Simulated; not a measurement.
# Trilayer H-MoS2: surface electronic structure, part 2 of 4

Wanted: the bands by layer, the work function or ionisation potential, and valence spectra of trilayer H-MoS2.

DFT, PBEsol, plane-wave PAW, default files, scalar-relativistic (the session's first sound run).

So far, gap on the k-mesh (eV): step 2 (the crystal that the slab is cut from) 0.841.

### Step 3. Relaxing the atoms

System of this step: MoS2. The cell holds 9 atoms: 6 S and 3 Mo. Cell: a = 3.169 Å, b = 3.169 Å, c = 30.454 Å, α = 90.0°, β = 90.0°, γ = 120.0°. It derives from MoS2. How the cell was made: sheets cut from a layered crystal; 3 sheets. Regions: L1, 1 atom (1 S); L2, 1 atom (1 Mo); L3, 1 atom (1 S); mid, 1 atom (1 Mo); rest, 5 atoms (4 S and 1 Mo). Vacuum lies along c.

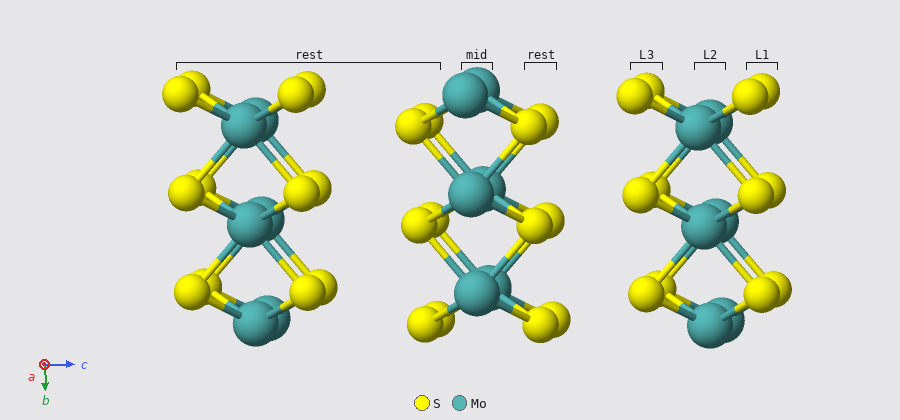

The cell of this step (sulfur yellow, molybdenum teal). 2×3×1 cells are drawn.

Levels and vacuum steps follow bond lengths, so the atoms are relaxed first. A dispersion term is on, which sets the spacing of the sheets.

The input, input.yaml:

```yaml
crystal:
  lattice:
    - [3.169, 0.0, 0.0]
    - [-1.5845, 2.744434505, 0.0]
    - [0.0, 0.0, 30.454296]
  atoms:
    - { symbol: S, position: [0.666666667, 0.333333333, 0.753729326] }
    - { symbol: Mo, position: [0.333333333, 0.666666667, 0.702335986] }
    - { symbol: S, position: [0.666666667, 0.333333333, 0.650942645] }
    - { symbol: S, position: [0.333333333, 0.666666667, 0.55139334] }
    - { symbol: Mo, position: [0.666666667, 0.333333333, 0.5] }
    - { symbol: S, position: [0.333333333, 0.666666667, 0.44860666] }
    - { symbol: S, position: [0.666666667, 0.333333333, 0.349057355] }
    - { symbol: Mo, position: [0.333333333, 0.666666667, 0.297664014] }
    - { symbol: S, position: [0.666666667, 0.333333333, 0.246270674] }
kpoints:
  mp_grid: { grid: [12, 12, 1] }
scf:
  occupations: { method: fermi_dirac, width: 0.02 }
  n_extra_bands: 9
hamiltonian:
  xc: pbesol
  pseudopotentials: { kind: paw }
  dispersion: d3bj
output:
  forces: true
  write_potential: true
  volumetric_format: []
relax:
  f_tol: 0.03
  max_steps: 45
```

Command:

```sh
> dft run input.yaml --threads 4 --pin off --max-ram 10240MiB --backend cpu --events-out ev --progress --plain --runs-dir out
```

Numbers of over 12 decimals in the logs are rounded to 6 here.

The program printed:

```text
[...]
Crystal: 9 atoms, lattice volume = 264.864 Å³
Basis set: ecut = 420 eV, 5129 PW (Γ), exchange–correlation on 48×48×432 points (8 copies of the dense FFT grid, shifted against one another)
Bands: 48, of which v1, the nominal top of the filled ones, is band 39 counted from 1 (38 counted from 0)
Symmetry: 12 space group operations
[...]
k-points: 19 of 144 (time reversal used)
[...]
SCF iter   1: F=—  HF=-20013.348783 eV  |F-HF|=—  |Δ(HF+E_count)|=         —  Δρ=5.49e-3  dr2=1.42e-1  ethr=1.77e-3  ⟨swp⟩=10.1  Hψ=4505  notcnv=0
[...]
SCF iter   6: F=-20013.349214 eV  HF=-20013.349212 eV  |F-HF|=1.69e-6  |Δ(HF+E_count)|=   3.59e-5  Δρ=3.76e-5  dr2=6.52e-6  ethr=2.88e-8  ⟨swp⟩=12.9  Hψ=9080  notcnv=0
SCF 1 converged in 6 iterations: F = -20013.349214 eV  dr2 = 6.52e-6
  Residual-converged pass: ⟨swp⟩=1.0  Hψ=988  notcnv=0  max |occ|·‖R‖ = 7.0e-9 eV (tolerance 1.0e-8 eV)  dr2=6.52e-6  dr2_onsite=3.04e-8  max |Δocc| = 2.4e-24
[...]
relax step   1: F+E_penalty+E_count = -20013.34921406 eV  Δ(F+E_penalty+E_count) = +0.000e0 eV  max|allowed force component| = 3.844e-1 eV/Å  Δτ_max = 0.0000 Å  (6 SCF iters, dr2 threshold 2.25e-5 eV, accepted)
[...]
iter 1 solved again at ethr=5.02e-4 eV; its pass at ethr=3.10e-3 eV (dr2=3.92e-1 eV) is discarded
[...]
SCF iter   8: F=-20013.411178 eV  HF=-20013.411178 eV  |F-HF|=6.87e-7  |Δ(HF+E_count)|=   6.80e-7  Δρ=1.14e-5  dr2=1.05e-6  ethr=1.18e-8  ⟨swp⟩=12.0  Hψ=7789  notcnv=0
SCF 2 converged in 8 iterations: F = -20013.411178 eV  dr2 = 1.05e-6
[...]
relax step   2: F+E_penalty+E_count = -20013.41117775 eV  Δ(F+E_penalty+E_count) = -6.196e-2 eV  max|allowed force component| = 1.610e-1 eV/Å  Δτ_max = 0.1939 Å  (8 SCF iters, dr2 threshold 9.24e-6 eV, accepted)
[...]
SCF iter   9: F=-20013.431803 eV  HF=-20013.431804 eV  |F-HF|=3.65e-7  |Δ(HF+E_count)|=   4.12e-7  Δρ=9.33e-6  dr2=6.04e-7  ethr=2.08e-9  ⟨swp⟩=10.5  Hψ=8094  notcnv=0
SCF 3 converged in 9 iterations: F = -20013.431803 eV  dr2 = 6.04e-7
relax step   3: F+E_penalty+E_count = -20013.43180349 eV  Δ(F+E_penalty+E_count) = -2.063e-2 eV  max|allowed force component| = 1.039e-1 eV/Å  Δτ_max = 0.1949 Å  (9 SCF iters, dr2 threshold 1.62e-6 eV, accepted)
[...]
relax step   4: F+E_penalty+E_count = -20013.43303517 eV  Δ(F+E_penalty+E_count) = -1.232e-3 eV  max|allowed force component| = 5.813e-3 eV/Å  Δτ_max = 0.0176 Å  (6 SCF iters, dr2 threshold 1.89e-6 eV, accepted)
[...]
SCF iter   2: F=-20013.433035 eV  HF=-20013.433035 eV  |F-HF|=3.82e-9  |Δ(HF+E_count)|=   6.23e-6  Δρ=3.19e-6  dr2=6.54e-8  ethr=1.28e-10  ⟨swp⟩=8.9  Hψ=6693  notcnv=0
SCF 5 converged in 2 iterations: F = -20013.433035 eV  dr2 = 6.54e-8
relax step   5: F+E_penalty+E_count = -20013.43303519 eV  Δ(F+E_penalty+E_count) = -1.796e-8 eV  max|allowed force component| = 5.807e-3 eV/Å  Δτ_max = 0.0000 Å  (2 SCF iters, accepted)
NSCF: frozen V_eff on 19 k-points
the band table was solved once a step of the walk had ended and its energy, with any forces and stress, was formed, with the checks that follow a solve (4539 applications of the Hamiltonian). They found nothing against the state; the energy, forces and stress were not computed again (output.eigenvalues in the input reference)
SCF converged after 2 iterations
Free energy (F): -20013.433035 eV
[...]
Internal energy: -20013.433035 eV  (E = F + TS)
E sigma→0 (E₀):  -20013.433035 eV
Fermi energy:    5.040634 eV
[...]
--- Forces (eV/Å), atoms counted from 1 ---
  atom   1  S      0.00000000    -0.00000000     0.00263462
  atom   2  Mo     0.00000000    -0.00000000     0.00307834
  atom   3  S      0.00000000    -0.00000000     0.00015307
  atom   4  S      0.00000000     0.00000000     0.00580727
  atom   5  Mo    -0.00000000     0.00000000     0.00000000
  atom   6  S      0.00000000     0.00000000    -0.00580727
  atom   7  S      0.00000000    -0.00000000    -0.00015307
  atom   8  Mo     0.00000000    -0.00000000    -0.00307834
  atom   9  S      0.00000000    -0.00000000    -0.00263462
  max |Σ_I F_I| component: 1.02e-16 eV/Å
--- Band table (eV; the first three rows and the last of 19) ---
  k-point 0: bands = [... 35 lower, 3.0133, 3.5780, 4.3907, 4.6937, 6.5481, 6.5481, 6.5749, 6.5749, ... 5 higher]
  k-point 1: bands = [... 35 lower, 3.1710, 3.5670, 4.2339, 4.4206, 6.4542, 6.4739, 6.4909, 6.5985, ... 5 higher]
  k-point 2: bands = [... 35 lower, 3.1675, 3.4360, 3.7163, 3.7281, 6.1001, 6.2252, 6.3191, 6.3570, ... 5 higher]
  k-point 18: bands = [... 35 lower, 1.8922, 3.6394, 3.7422, 3.8348, 5.4412, 5.4573, 5.4580, 6.3043, ... 5 higher]
--- Relaxed structure (5 steps of the walk, 5 accepted, 0 SCFs on fresh bases) ---
  F+E_penalty+E_count = -20013.43303519 eV   max|allowed force component| = 5.807e-3 eV/Å
  atoms:
    - { symbol: S, position: [0.666667, 0.333333, 0.741803] }
    - { symbol: Mo, position: [0.333333, 0.666667, 0.691085] }
    - { symbol: S, position: [0.666667, 0.333333, 0.640387] }
    - { symbol: S, position: [0.333333, 0.666667, 0.550638] }
    - { symbol: Mo, position: [0.666667, 0.333333, 0.500000] }
    - { symbol: S, position: [0.333333, 0.666667, 0.449362] }
    - { symbol: S, position: [0.666667, 0.333333, 0.359613] }
    - { symbol: Mo, position: [0.333333, 0.666667, 0.308915] }
    - { symbol: S, position: [0.666667, 0.333333, 0.258197] }
```

Wall time 24 s (4 threads of Arm Neoverse V2, shared host); peak memory 0.7 GiB; 92 s of CPU time.

The steps of the relaxation:

```tsv
step	energy less that of the first step (eV)	largest force component (eV/Å)
1	0.0000	0.3844
2	-0.0620	0.1610
3	-0.0826	0.1039
4	-0.0838	0.0058
5	-0.0838	0.0058
```

Forces are held to the 12 operations that the run works with; a distortion that breaks them can't arise in this run.

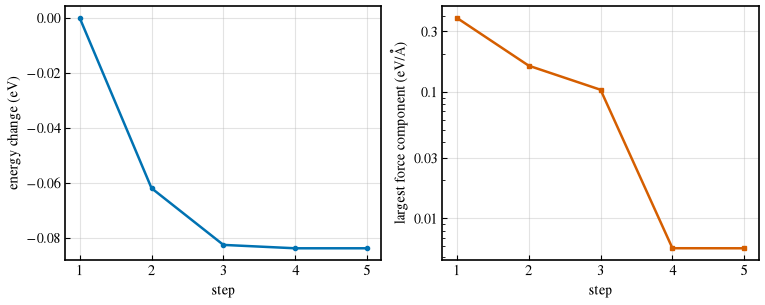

Energy and largest force along the relaxation.

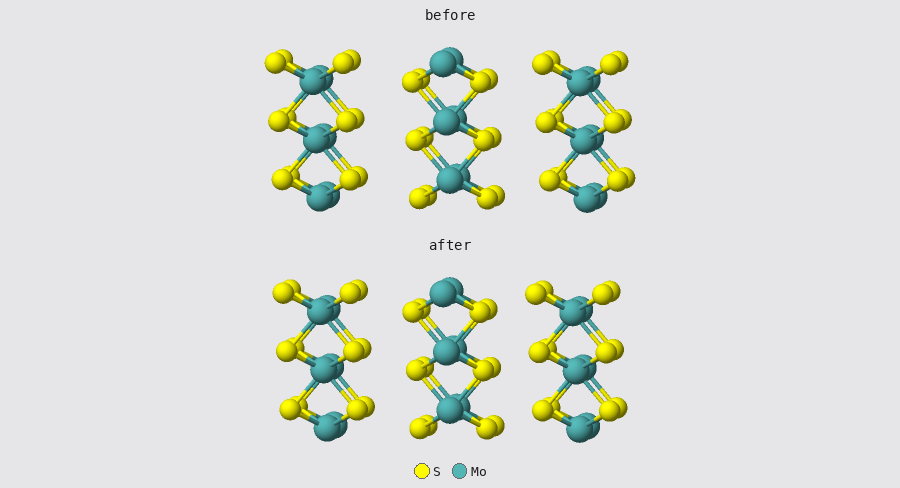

The structure before and after the relaxation, drawn at the same scale.

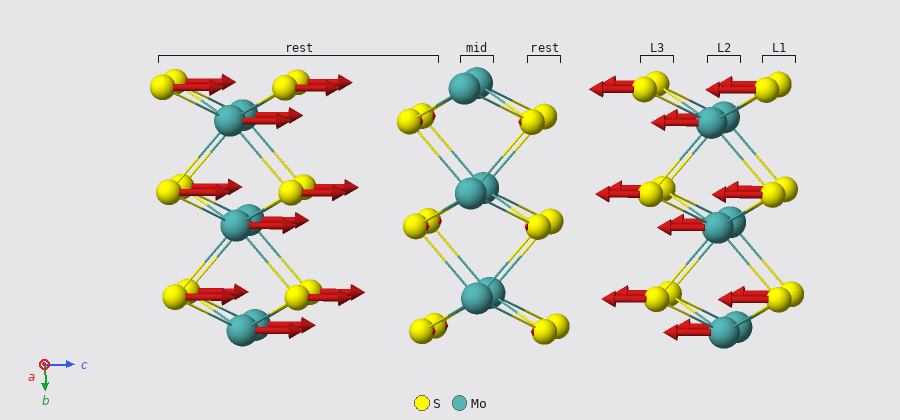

Displacements in the relaxation, exaggerated; the longest in the cell stands for 0.36 Å. 2×3×1 cells are drawn.

The atoms that moved most (Å):

```tsv
atom	dx	dy	dz	length
S9	0.000	0.000	0.363	0.363
S1	0.000	0.000	-0.363	0.363
Mo8	0.000	0.000	0.343	0.343
Mo2	0.000	0.000	-0.343	0.343
S7	0.000	0.000	0.321	0.321
S3	0.000	0.000	-0.321	0.321
S6	0.000	0.000	0.023	0.023
S4	0.000	0.000	-0.023	0.023
```

This step gave:

```
free energy                                                         : -20013.4330 eV
Fermi energy                                                        : 5.041 eV
symmetry operations                                                 : 12
gap on the k-mesh                                                   : 0.7358 eV
ionisation potential, upper face                                    : 5.102 eV
upper vacuum level less the lowest empty level (Kohn–Sham affinity) : 4.367 eV
ionisation potential, lower face                                    : 5.102 eV
```

The relaxation ends 9.3 meV an atom lower, with a largest force component of 0.0058 eV/Å.

(Part 2 of 4 ends here.)

[Logs are printed without paths, hosts, clocks, repeated set-up lines and the standing remarks that a program may print on its own settings, such as how far it seeks lower states.]

[Hosts, paths, dates, database ids (printed as entryN), source tags and the programs' standing remarks are cut or masked in the printed files.]

[Maps of the electrostatic potential energy from the program leave out the sawtooth potential of an applied field or a dipole correction, so their vacuum need not be flat; work functions include it.]
